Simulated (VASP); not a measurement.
# Atomic motion in the optical modes of Te

Te (space group P3₁21, No. 152), a = 4.472 Å and c = 5.955 Å. The arrows show how the atoms move in three of the vibrations at the zone centre; half a period later all arrows turn round. Modes computed with r²SCAN+rVV10 in VASP (8 × 8 × 6 k-points), at the computed lattice constants.

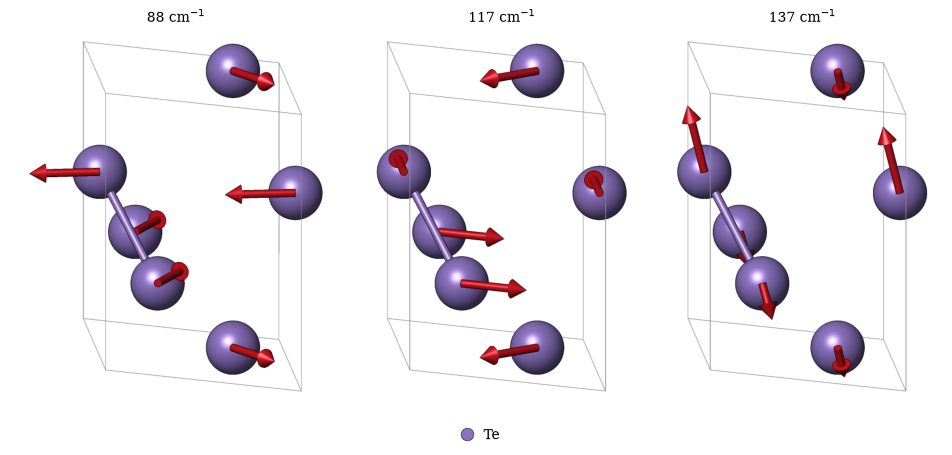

The mode at 88 cm⁻¹. The mode at 117 cm⁻¹. The mode at 137 cm⁻¹ is twofold, so the motion can also point elsewhere.

Cost of the run (VASP, finite displacements, r2SCAN+rVV10, Te, 3 atoms, k-mesh 8×8×6, cutoff 450 eV): 15 min of wall time on 4 MPI ranks of AMD EPYC 7R43 (Zen 3), shared host.
